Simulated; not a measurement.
CH6AlBO2Si: single-point calculation

CH6AlBO2Si, computed with RKS RPBE-d3bjatm/def2-mTZVP.

The geometry comes from this level: PBE0-D4/def2-TZVP. Figures and captions count atoms from 1; the log counts them from 0 in places.

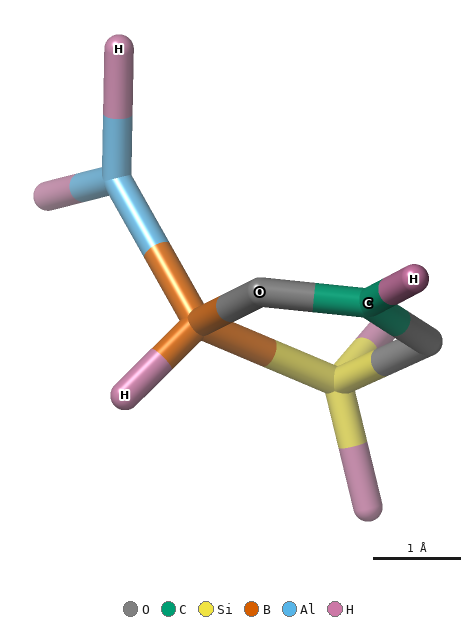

**Figure 1.** The input geometry (stick view, seen at a tilt). Sticks mark near contacts.

## Input file
```yaml
crystal:
  periodic: [false, false, false]
  atoms:
    - {symbol: O, position_ang: [-1.118560, 0.593954, 0.850458]}
    - {symbol: C, position_ang: [-1.330196, -0.530243, 1.342659]}
    - {symbol: O, position_ang: [-0.925379, -1.619580, 0.815990]}
    - {symbol: Si, position_ang: [-0.078241, -1.331379, -0.741583]}
    - {symbol: B, position_ang: [-0.249059, 0.643681, -0.468587]}
    - {symbol: Al, position_ang: [1.576275, 1.664285, -0.202519]}
    - {symbol: H, position_ang: [-1.889896, -0.597378, 2.275698]}
    - {symbol: H, position_ang: [1.202053, -2.064881, -0.549265]}
    - {symbol: H, position_ang: [-0.867573, -2.145717, -1.708469]}
    - {symbol: H, position_ang: [-0.893727, 1.220169, -1.309533]}
    - {symbol: H, position_ang: [2.084934, 2.294807, 1.179141]}
    - {symbol: H, position_ang: [2.566270, 1.817080, -1.449891]}
basis:
  gaussian: {orbitals: def2-mTZVP}
hamiltonian: {xc: {name: RPBE}, dispersion: d3bjatm}
output: {forces: true}
```

Machine: 4 threads of Arm Neoverse V1, 23 GiB of memory available, shared host.

Run as:
```bash
dft run in.yaml --threads 4 --pin off --events-out ev --progress --plain --max-ram 10444MiB
```

## Output
```
Functional definition: RPBE
  name "RPBE"
  cite "Hammer, Hansen & Nørskov, Phys. Rev. B 59, 7413 (1999) doi:10.1103/PhysRevB.59.7413"
  cite "Perdew, Burke & Ernzerhof, Phys. Rev. Lett. 77, 3865 (1996) doi:10.1103/PhysRevLett.77.3865"
  parameter kappa = 0.804
  parameter beta = 0.06672455060314922
  exchange = rpbe_x(kappa = kappa, mu = beta*pi^2/3)
  correlation = pbe_c(beta = beta)
1371 factors; their error is unknown
mean field evaluation 1: about -20372.1925 eV, gradient 6.1e1 eV
mean field evaluation 2: about -20352.8494 eV, gradient 1.1e2 eV
mean field evaluation 4: about -20380.0077 eV, gradient 1.7e1 eV
mean field evaluation 8: about -20380.5139 eV, gradient 2.4e-1 eV
mean field evaluation 16: about -20380.4818 eV, gradient 1.6e-3 eV
mean field -20380.48180709 eV, -748.9688920237 hartree, gradient 1.7e-5 eV, S^2 0.000000; 0 other end points of the search recorded, 0 dependent functions left out
the calculation of the forces begins
reference -20380.48186343 eV, -748.9688940942 hartree; 30, 30 occupied and 118, 118 virtual orbitals, 1371 factors
Total energy: -20382.12481711 eV, -749.0292715284 hartree
Atom 0 at    -1.118560     0.593954     0.850458 Å, force     0.137873     1.607271    -0.430729 eV/Å
Atom 1 at    -1.330196    -0.530243     1.342659 Å, force    -0.591561    -0.282150     1.020473 eV/Å
Atom 2 at    -0.925379    -1.619580     0.815990 Å, force     0.175734    -1.396265    -0.064651 eV/Å
Atom 3 at    -0.078241    -1.331379    -0.741583 Å, force     0.277635     0.311555    -0.403838 eV/Å
Atom 4 at    -0.249059     0.643681    -0.468587 Å, force     0.103264     0.045473    -0.141187 eV/Å
Atom 5 at     1.576275     1.664285    -0.202519 Å, force    -0.202981    -0.166779    -0.011513 eV/Å
Atom 6 at    -1.889896    -0.597378     2.275698 Å, force    -0.127791    -0.017146     0.225308 eV/Å
Atom 7 at     1.202053    -2.064881    -0.549265 Å, force     0.187727    -0.113918     0.028098 eV/Å
Atom 8 at    -0.867573    -2.145717    -1.708469 Å, force    -0.113515    -0.142277    -0.154175 eV/Å
Atom 9 at    -0.893727     1.220169    -1.309533 Å, force    -0.045621     0.059174    -0.086708 eV/Å
Atom 10 at     2.084934     2.294807     1.179141 Å, force     0.071785     0.079046     0.182331 eV/Å
Atom 11 at     2.566270     1.817080    -1.449891 Å, force     0.127451     0.016015    -0.163407 eV/Å
Dipole moment:    -0.451517    -0.373453     0.326112 e Å
```

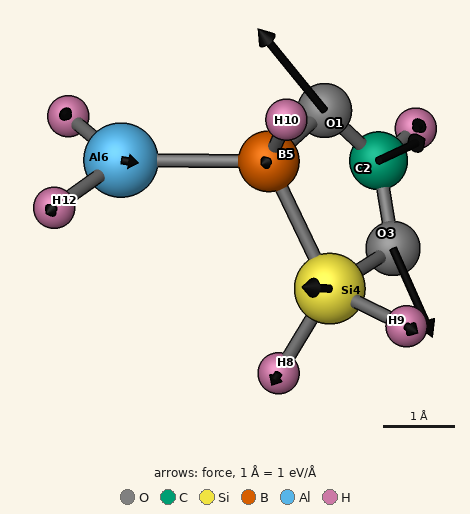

**Figure 2.** Forces on the atoms as black arrows (ball-and-stick view, seen at a tilt; atoms are numbered from 1 in the order of the input); the smallest are left out. The largest act on O1 (1.67 eV/Å); O3 (1.41 eV/Å); C2 (1.21 eV/Å); Si4 (0.58 eV/Å). The geometry is not a stationary point of this energy.

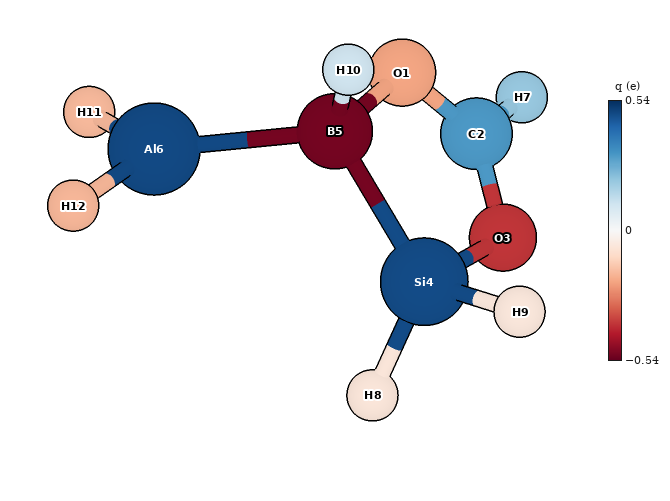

**Figure 3.** Mulliken charges, as the colour of each atom (ball-and-stick view, seen at a tilt; atoms are numbered from 1 in the order of the input; Mulliken charges depend strongly on the basis). By element: O −0.39 to −0.21, C +0.31, Si +0.48, B −0.52, Al +0.49 and H −0.18 to +0.20 e.

## Summary

| quantity | value |
| --- | --- |
| outcome | converged |
| total energy | −20382.1248 eV |
| mean-field energy | −20380.4819 eV |
| dispersion energy | −1.6430 eV |
| SCF solution under orbital rotations | stable |
| largest force (length of the vector) | 1.670 eV/Å |
| dipole moment | 3.22 D |
| wall time | 2 s (CPU time 7.3 s) |
| peak memory | 0.56 GiB |
